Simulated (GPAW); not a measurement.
**Quasiparticle gap of CuI (Cmcm) in GPAW**

How does a plane-wave GW calculation on CuI (Cmcm) run from the first input to the gap?

Method: LDA and many-body steps on it, plane waves, in GPAW 26.7.0.

### 1. The starting structure

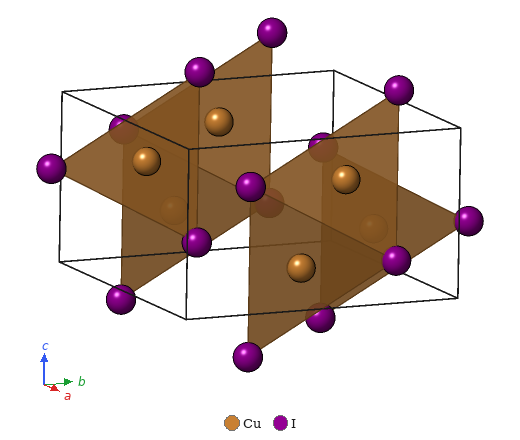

The cell as given, slightly off an axis (copper orange, iodine purple). This picture shows the conventional cell, with its axes. Some periodic images of atoms are drawn too.

The cell and positions are those that the Materials Project relaxed with its own functionals (PBE, PBE+U or r2SCAN), kept fixed. This is not the form that CuI usually takes at ambient conditions. Spin-orbit coupling is left out unless a step names it.

### 2. Ground state

This step: GPAW 26.7.0; DFT, LDA, plane waves, PAW.

The ground-state density comes first.

run.py

```python
import json
import numpy as np
from gpaw.mpi import world
from ase import Atoms
from gpaw import GPAW, PW, FermiDirac

atoms = Atoms(['Cu', 'Cu', 'I', 'I'],
    cell=[[3.7331675900, -3.7110863700, 0.0000000000],
      [3.7331675900, 3.7110863700, 0.0000000000],
      [0.0000000000, 0.0000000000, 4.3069976700]],
    scaled_positions=[[0.4204388300, 0.5795611700, 0.7500000000],
      [0.5795611700, 0.4204388300, 0.2500000000],
      [0.7700426800, 0.2299573200, 0.7500000000],
      [0.2299573200, 0.7700426800, 0.2500000000]],
    pbc=(True, True, True))
calc = GPAW(mode=PW(600),
    xc='LDA',
    kpts={'size': (4, 4, 6), 'gamma': True},
    occupations=FermiDirac(0.001),
    nbands=-8,
    convergence={'density': 1e-6, 'bands': -3},
    maxiter=100,
    txt='gs.txt')
atoms.calc = calc
res = {'energy': atoms.get_potential_energy()}
kpts = calc.get_ibz_k_points()
res['kpts'] = kpts
res['eigenvalues'] = [calc.get_eigenvalues(kpt=k) for k in range(len(kpts))]
res['n_electrons'] = calc.get_number_of_electrons()
calc.write('gs.gpw')

if world.rank == 0:
    with open('result.json', 'w') as f:
        json.dump(res, f, default=lambda x: x.tolist())
```

Started as:

```sh
mpirun -n 4 gpaw python run.py
```

Numbers of over 12 decimals in the logs are rounded to 6 here.

Log:

```text
__  _  _
 | _ |_)|_||  |
 |__||  | ||/\| - 26.7.0

Input parameters:
  mode=PW(ecut=600.0),
  convergence={'density': 1e-06, 'bands': -3},
  kpts=MonkhorstPack(size=(4, 4, 6), gamma=True),
  maxiter=100,
  nbands=-8,
  occupations=Occupations(name='fermi-dirac', width=0.001, fixmagmom=False),
  xc=XC(name='LDA')
  [... matrices ...]
Diagonalizing LCAO Hamiltonian
Converting LCAO to pw mode

         Cu
       I
          I
        Cu

Atoms  # Å, Bohr magnetons
|   | symbol |        x |         y |        z |    initial magnetic moments |
| 0 |     Cu | 3.733168 |  0.590517 | 3.230248 | ( 0.0000,  0.0000,  0.0000) |
| 1 |     Cu | 3.733168 | -0.590517 | 1.076749 | ( 0.0000,  0.0000,  0.0000) |
| 2 |      I | 3.733168 | -2.004303 | 3.230248 | ( 0.0000,  0.0000,  0.0000) |
| 3 |      I | 3.733168 |  2.004303 | 1.076749 | ( 0.0000,  0.0000,  0.0000) |

Unit cell  # Å
| periodic |        x |         y |        z |  lengths |    angles |
|      yes | 3.733168 | -3.711086 | 0.000000 | 5.263906 | 90.000000 |
|      yes | 3.733168 |  3.711086 | 0.000000 | 5.263906 | 90.000000 |
|      yes | 0.000000 |  0.000000 | 4.306998 | 4.306998 | 89.660098 |

Number of symmetries: 4
Symmetry operations  # r_c * U_cc + t_c -> r_c
|   | kind |            matrix            |
| 0 |  E   |  1, 0, 0,  0, 1, 0,  0, 0, 1 |
| 1 |  C2  |  0, 1, 0,  1, 0, 0,  0, 0,-1 |
| 2 |  σ   |  0,-1, 0, -1, 0, 0,  0, 0, 1 |
| 3 |  i   | -1, 0, 0,  0,-1, 0,  0, 0,-1 |

BZ-sampling:
  Number of BZ points: 96
  Number of IBZ points: 34

  Monkhorst-Pack size: [4, 4, 6]
  Monkhorst-Pack shift: [0.125, 0.125, 0.083333]

K-points  # in reciprocal-cell coordinates
|     |                                coordinates |     weight |
|   0 | (  0.00000000,   0.00000000,   0.00000000) | 0.01041667 |
|   1 | (  0.00000000,   0.00000000,   0.16666667) | 0.02083333 |
|   2 | (  0.00000000,   0.00000000,   0.33333333) | 0.02083333 |
|   3 | (  0.00000000,   0.00000000,   0.50000000) | 0.01041667 |
|   4 | (  0.25000000,  -0.25000000,  -0.33333333) | 0.02083333 |
|   5 | (  0.25000000,  -0.25000000,  -0.16666667) | 0.02083333 |
|   6 | (  0.25000000,  -0.25000000,   0.00000000) | 0.02083333 |
|   7 | (  0.25000000,  -0.25000000,   0.16666667) | 0.02083333 |
|   8 | (  0.25000000,  -0.25000000,   0.33333333) | 0.02083333 |
|   9 | (  0.25000000,  -0.25000000,   0.50000000) | 0.02083333 |
| ... |                                            |            |
|  33 | (  0.50000000,   0.50000000,   0.50000000) | 0.01041667 |

Plane wave coefficients: 4018
Cutoff: 600.0 eV

Spin-components: 1 (collinear spins)
Bands:           26
Projectors:      22
Spin-degeneracy: 2
Datatype:        complex128

  Storage: CPU
  Wave functions: 56_533_568 bytes (14_133_392 per core)
  Projectors: 52_184_832 bytes (13_046_208 per core)
  [... matrices ...]
Parallelization:
  kpt:    4
  domain: 1
  band:   1

Density:
  Valence electrons: 36.0
  Components: 1
  Grid points: [30 30 25]
  Charge: 0.0  # |e|

Potential:
  Grid points: [30 30 25]

species:
  Cu:
    name:    Copper
    Z:       29.0
    valence: 11
    core:    18
    charge:  0.0  # [|e|]
    compensation charges:
      type: gauss
      rc: 0.33  # [Å]
      lmax: 2
    cutoffs:
      filter: 2.06  # [Å]
      core: 2.43  # [Å]
    projectors
    | kind |    occ | energy [eV] | rcut [Å] |
    |   4s |  1.000 |      -4.857 |    1.164 |
    |   4p |  0.000 |      -0.783 |    1.164 |
    |   3d | 10.000 |      -5.324 |    1.058 |
    |    s |        |      22.354 |    1.164 |
    |    p |        |      26.429 |    1.164 |
    |    d |        |      21.887 |    1.058 |

    Using partial waves for Cu as LCAO basis

  I:
    name:    Iodine
    Z:       53.0
    valence: 7
    core:    46
    charge:  0.0  # [|e|]
    compensation charges:
      type: gauss
      rc: 0.37  # [Å]
      lmax: 2
    cutoffs:
      filter: 2.06  # [Å]
      core: 2.90  # [Å]
    projectors
    | kind |    occ | energy [eV] | rcut [Å] |
    |   5s |  2.000 |     -17.626 |    1.164 |
    |   5p |  5.000 |      -7.241 |    1.164 |
    |    s |        |       9.585 |    1.164 |
    |    p |        |      19.970 |    1.164 |
    |    d |        |       0.000 |    1.164 |

    Using partial waves for I as LCAO basis

Reference energy: -476669.164552  # eV

eigensolver:
  PPCG
  Converge bands: -3
  niter=2

density mixing:
  MSR1-Mixer
  Pratt-step length: 0.05
  Maximum mixing coefficient: 0.75
  Old densities: 10
  SVD Regularization: 0.005
  Good broyden scale: 1.0
  Trust region scale: 1.0
  Backstep threshold: 4.0
  History deletion threshold: 6.0
  Fourier metric: weight=20.0, sigma=0.015

occupation numbers:
  Fermi-Dirac:
    width: 0.0010  # eV

poisson solver:
  ecut: 4800.0  # eV

xc functional:
  name: None

Initialization done in: 0.903 s

convergence criteria:
- Maximum integral of absolute [dens]ity change: 1e-06 electrons / valence electron
- Maximum [total energy] change in last 3 cyles: 0.0005 eV / valence electron
- Maximum integral of absolute [eigenst]ate change: 4e-08 eV^2 / valence electron
maximum number of iterations: 100

SCF iterations
|iter     |     time |      energy | eigst |  dens |
|iter:   1|  |  -14.123280 | +0.77 |       |
|iter:   2|  |  -13.773557 | -1.16 | -1.21 |
|iter:   3|  |  -13.358241 | -1.10 | -1.30 |
|iter:   4|  |  -13.330213 | -2.44 | -1.67 |
|iter:   5|  |  -13.314784 | -2.31 | -1.88 |
|iter:   6|  |  -13.313645c| -4.23 | -2.49 |
|iter:   7|  |  -13.313634c| -5.72 | -3.37 |
|iter:   8|  |  -13.313633c| -5.96 | -3.76 |
|iter:   9|  |  -13.313633c| -7.35 | -4.50 |
|iter:  10|  |  -13.313633c| -7.71c| -5.01 |
|iter:  11|  |  -13.313633c| -8.32c| -5.48 |
|iter:  12|  |  -13.313633c| -8.65c| -6.24c|

Converged in 12 steps
SCF loop duration: 11.888 s (0.991 s/step)
Energy contributions relative to reference atoms: (reference = -476669.164552)
  [... matrices ...]
Energy contributions:
  Kinetic:          -4.155049
  Coulomb:           1.424802
  Zero:             -0.031605
  External:          0.000000
  Xc:              -10.551781
  Entropy:          -0.000000
  Spinorbit:         0.000000
  ----------------------------
  Free energy:     -13.313633
  Extrapolated:    -13.313633

dipole moment: (0.000064, -0.000000, 0.000037)  # |e|*Ang

Fermi level: 4.344
Eigenvalues  # (at kpt = [0.000, 0.000, 0.000])
| band index |      eig [eV] | occ [0-2] |
|          0 |       -10.377 |     2.000 |
|        ... |               |           |
|         10 |         1.228 |     2.000 |
|         11 |         1.304 |     2.000 |
|         12 |         1.624 |     2.000 |
|         13 |         1.674 |     2.000 |
|         14 |         1.678 |     2.000 |
|         15 |         2.015 |     2.000 |
|         16 |         2.576 |     2.000 |
|         17 |         3.510 |     2.000 |
|         18 |         4.377 |     0.000 |
|         19 |         5.163 |     0.000 |
|         20 |         5.877 |     0.000 |
|         21 |         8.130 |     0.000 |
|         22 |         8.604 |     0.000 |
|         23 |         9.761 |     0.000 |
|         24 |        11.978 |     0.000 |
|         25 |        12.173 |     0.000 |

Gap: 0.866 eV
Transition (v -> c):
  (s=0, k=0, n=17, [0.00, 0.00, 0.00]) -> (s=0, k=0, n=18, [0.00, 0.00, 0.00])
No difference between direct/indirect transitions
# Writing to gs.gpw (mode='')
  [... matrices ...]
```

Elapsed: 14 s, on 4 MPI ranks of Arm Neoverse V2, shared host; peak memory 0.81 GiB.

This step gave:

* total energy: -13.31 eV
* gap: 0.8663 eV
* k of the valence top: 0, 0, 0
* k of the conduction bottom: 0, 0, 0
* least direct gap: 0.8663 eV

The gap is direct, at Γ.

### 3. Empty states on the mesh, 2×2×2 mesh, 411 bands

The sums over transitions need many empty states on a uniform mesh; this step solves for them.

run.py

```python
import json
import numpy as np
from gpaw.mpi import world
from gpaw import GPAW

calc = GPAW('gs.gpw').fixed_density(kpts={'size': (2, 2, 2), 'gamma': True},
    parallel={'domain': 1, 'band': 1},
    txt='nscf.txt')
calc.diagonalize_full_hamiltonian(nbands=411)
calc.write('full.gpw', mode='all')
res = {}
kpts = calc.get_ibz_k_points()
res['kpts'] = kpts
res['eigenvalues'] = [calc.get_eigenvalues(kpt=k) for k in range(len(kpts))]
res['n_electrons'] = calc.get_number_of_electrons()

if world.rank == 0:
    with open('result.json', 'w') as f:
        json.dump(res, f, default=lambda x: x.tolist())
```

Started as:

```sh
mpirun -n 4 gpaw python run.py
```

Log:

```text
Diagonalizing LCAO Hamiltonian
Converting LCAO to pw mode
convergence criteria:
- Maximum integral of absolute [eigenst]ate change: 4e-08 eV^2 / valence electron
maximum number of iterations: 100

SCF iterations
|iter     |     time |      energy | eigst |  dens |
|iter:   1|  |             | +0.92 |       |
|iter:   2|  |             | -0.37 |       |
|iter:   3|  |             | -1.92 |       |
[...]
|iter:   9|  |             | -6.48 |       |
|iter:  10|  |             | -7.28 |       |
|iter:  11|  |             | -7.67c|       |
SCF steps: 11
  __  _  _
 | _ |_)|_||  |
 |__||  | ||/\| - 26.7.0

Input parameters:
  mode=PW(ecut=600.0),
  convergence={'density': 1e-06, 'bands': -3},
  gpts=array([30, 30, 25]),
  kpts=MonkhorstPack(size=(2, 2, 2), gamma=True),
  maxiter=100,
  nbands=26,
  occupations=Occupations(name='fermi-dirac', width=0.001, fixmagmom=False),
  parallel={'domain': 1, 'band': 1},
  xc=XC(name='LDA')
Matrix size: 3997x3997
# Writing to full.gpw (mode='all')
  [... matrices ...]

timing:  # [seconds]
  Total: 97.328  # ━━━━━━━━━━━━━━━━━━━━━━━━━━━━━━━━━━━━━━━━━━━━━━━━━━━━━━━━━━
```

Run time: 1.7 min. Hardware: 4 MPI ranks; peak memory 4.8 GiB; 6.8 min of CPU time.

This step gave:

| Property | Result |
| --- | --- |
| gap | 0.8663 eV |
| k of the valence top | 0, 0, 0 |
| k of the conduction bottom | 0, 0, 0 |
| least direct gap | 0.8663 eV |
| k points computed | 6 |
| lowest point of the top converged band, above the valence top | 120.6222 eV |

On this mesh the gap is 0.866 eV.

### 4. Screening and self-energy, 2×2×2 mesh, 186 bands, screening to 78 eV

G0W0 replaces the xc potential by the self-energy, built once from these orbitals. Only a window of levels is corrected, while the sums run over the empty bands that the input names.

This step: G0W0 on LDA, plane waves, PAW.

run.py

```python
import json
import numpy as np
from gpaw.mpi import world
from gpaw.response.g0w0 import G0W0

gw = G0W0('full.gpw',
    filename='gw',
    kpts=[0],
    bands=(16, 20),
    ecut=78,
    nbands=186,
    integrate_gamma='WS',
    ppa=True)
gw.calculate()
res = {mode: {k: v for k, v in r.items() if k != 'sigma_eskwn'}
       for mode, r in gw.all_results.items()}

if world.rank == 0:
    with open('result.json', 'w') as f:
        json.dump(res, f, default=lambda x: x.tolist())
```

Started as:

```sh
mpirun -n 4 gpaw python run.py
```

Log:

```text
Using integrator: PointIntegrator
FrequencyGridDescriptor(from 0.000+0.000j to 0.000+27.211j eV, 2 points)
Nonperiodic BCs:  [False False False]
Using integrator: PointIntegrator
FrequencyGridDescriptor(from 0.000+0.000j to 0.000+27.211j eV, 2 points)
Nonperiodic BCs:  [False False False]
  ___  _ _ _
 |   || | | |
 | | || | | |
 |__ ||_____|
 |___|

BZ k-points: Symmetries present (total): 4

  [... matrices ...]
8 k-points: 2 x 2 x 2 Monkhorst-Pack grid + [1/4,1/4,1/4]
6 k-points in the irreducible part of the Brillouin zone
       k-points in crystal coordinates                weights
   0:     0.00000000    0.00000000    0.00000000          1/8
   1:     0.00000000    0.00000000    0.50000000          1/8
   2:     0.50000000    0.00000000    0.00000000          2/8
   3:     0.50000000    0.00000000    0.50000000          2/8
   4:     0.50000000    0.50000000    0.00000000          1/8
   5:     0.50000000    0.50000000    0.50000000          1/8

Distributing spins, k-points and bands (1 x 1 x 4) over 4 processes
Number of blocks: 1

Quasi particle states:
k-points (IBZ indices): [0]
Band range: (16, 20)
  [... matrices ...]
Computational parameters:
Plane wave cut-off: 78 eV
Number of bands: 186
Coulomb cutoff: None
Broadening: 0.1 eV

fxc modes: GW
Kernel: RPA
Using Godby-Needs plasmon-pole approximation:
  Fitting energy: i*E0, E0 = 1.000 Hartree
Summing all q:

Calculating screened Coulomb potential
No Coulomb truncation
FrequencyGridDescriptor(from 0.000+0.000j to 0.000+27.211j eV, 2 points)
Removing empty qpoint cache files...

Calculating chi0 body with:
    Ground state adapter containing:
    Number of spins: 1
    Number of kpoints: 8
    Number of irreducible kpoints: 6
    Number of completely occupied states: 18
    Number of partially occupied states: 18
    Occupied states memory: 6.179810 M / cpu

    Linear response parametrization:
    q_c: [0.0, 0.0, 0.0]
    Number of frequency points: 2
    Planewave cutoff: 78.0
    Number of bands: 186
    Number of planewaves: 171
    Broadening (eta): 1e-06
    comm.size: 4
    kncomm.size: 4
    blockcomm.size: 1

    Memory estimate of potentially large arrays:
        chi0_wGG: 0.892365 M / cpu
Integrating chi0 body.

Symmetries of q_c:
    Direct symmetries (Uq -> q): 4
    Indirect symmetries (TUq -> q): 0
In total 4 allowed symmetries.

  [... matrices ...]
6 groups of equivalent kpoints. 25.0% reduction.

Integral kind: response function
Integrating chi0 head and wings.

Symmetries of q_c:
    Direct symmetries (Uq -> q): 4
    Indirect symmetries (TUq -> q): 0
In total 4 allowed symmetries.

  [... matrices ...]
6 groups of equivalent kpoints. 25.0% reduction.

Integral kind: response function wings

Calculating chi0 body with:
    Ground state adapter containing:
    Number of spins: 1
    Number of kpoints: 8
    Number of irreducible kpoints: 6
    Number of completely occupied states: 18
    Number of partially occupied states: 18
    Occupied states memory: 6.179810 M / cpu

    Linear response parametrization:
[... the further q-points ...]

Results:
f:      Occupation numbers
eps:     KS-eigenvalues [eV]
vxc:     KS vxc [eV]
exx:     Exact exchange [eV]
sigma:   Self-energies [eV]
dsigma:  Self-energy derivatives
Z:       Renormalization factors
qp:      QP-energies [eV]

k-point 0 (0): (0.000, 0.000, 0.000)                GW
band       f     eps     vxc     exx   sigma  dsigma       Z      qp
                                                                   GW
  16   1.000   2.576 -24.384 -28.696   3.964  -0.326   0.754   2.313
  17   1.000   3.510 -29.283 -34.450   4.760  -0.338   0.747   3.206
  18   0.000   4.377 -14.521 -10.129  -3.304  -0.251   0.799   5.246
  19   0.000   5.163  -9.798  -6.052  -3.373  -0.240   0.806   5.464
```

Elapsed: 19 s, on 4 MPI ranks; peak memory 1.6 GiB; 75 s of CPU time.

This step gave:

| Item | Value |
| --- | --- |
| G0W0 gap on the points computed | 2.040 eV |
| least direct G0W0 gap on the computed points | 2.040 eV |
| Z at the valence top | 0.7473 |
| Z at the conduction bottom | 0.7993 |
| starting gap on the mesh | 0.8663 eV |
| k of the valence top | 0, 0, 0 |
| k of the conduction bottom | 0, 0, 0 |

The gap on the mesh goes from 0.87 eV to 2.04 eV, a correction of +1.17 eV.

Limits: finite bands, cutoff and mesh; d shell near the gap, gap tends to lie low; no spin-orbit coupling; coarse k mesh. v1 is the top filled band, c1 the lowest empty one. Levels before and after the correction, in eV, zero at the valence-band top of each column:

|  | conduction bottom | valence top |
| --- | --- | --- |
| Kohn-Sham | 0.87 | 0.00 |
| G0W0 | 2.04 | 0.00 |

|  | level | energy (eV) |
| --- | --- | --- |
| Kohn-Sham | Γ v2 | -0.934 |
| Kohn-Sham | Γ v1 | 0.000 |
| Kohn-Sham | Γ c1 | 0.866 |
| Kohn-Sham | Γ c2 | 1.653 |
| G0W0 | Γ v2 | -0.893 |
| G0W0 | Γ v1 | 0.000 |
| G0W0 | Γ c1 | 2.040 |
| G0W0 | Γ c2 | 2.258 |

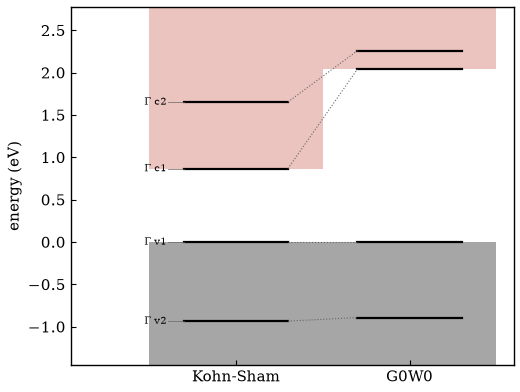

Levels before and after the correction. Shaded: valence and conduction bands.

### 5. Where the time went

Times are wall times on 4 MPI ranks of Arm Neoverse V2, shared host, good to a factor of about two.

| step | time | share | memory (GiB) |
| --- | --- | --- | --- |
| ground state | 14 s | 11 % | 0.81 |
| empty states on the mesh | 1.7 min | 75 % | 4.8 |
| screening and self-energy | 19 s | 14 % | 1.6 |

### 6. Summary of results

```yaml
lda_gap: 0.87 eV, direct
g0w0_gap_on_the_mesh: 2.04 eV
gw_settings: 2×2×2 mesh, 186 bands, screening to 78 eV, Godby-Needs plasmon pole
known_limits: not at the basis limit; d shell near the gap, gap tends to lie low; no spin-orbit coupling; coarse k mesh
```

What this shows: G0W0 moves the gap on the mesh from 0.87 eV to 2.04 eV (+1.17 eV), with Z of 0.75 and 0.80 at the edges. Only 1 of the mesh's irreducible points was corrected, so a valley elsewhere could overtake. The dearest step here is «empty states on the mesh». Bands and cutoff are finite, so the gap is not at the basis limit. The miss can reach some tenths of an eV and take either sign; the mesh is an error of its own. These stock PAW sets were not made for GW; the filled d or f shell of I lies in the frozen core, which bears on start and correction. In the G0W0 run levels were corrected at 1 k point alone, so a gap called «on the mesh» is the least over those, and an edge elsewhere would be missed. The 2×2×2 mesh is coarse for this cell, which bears on the long-range parts of exchange and screening. Mesh or cutoff lie under what a gap needs, so these runs test behaviour and cost; their gaps are not to be quoted. A d shell, filled or nearly so, lies near the gap. One-shot GW converges very slowly in bands there, not always from below, and on a semilocal start the gap tends to come out low; starts rich in exact exchange can overshoot instead. The many-body steps are scalar-relativistic: spin-orbit coupling is not in them.

[Paths, hosts, dates, memory and timing lines, banners, echoed tables and standing remarks are left out of the program output.]

[Logs are printed without paths, hosts, clocks, repeated set-up lines and the standing remarks that a program may print on its own settings, such as how far it seeks lower states.]

[Runs of the session that timed out or met a known fault of the program may be left out.]

[Hosts, paths, dates, database ids (printed as entryN), source tags and the programs' standing remarks are cut or masked in the printed files.]
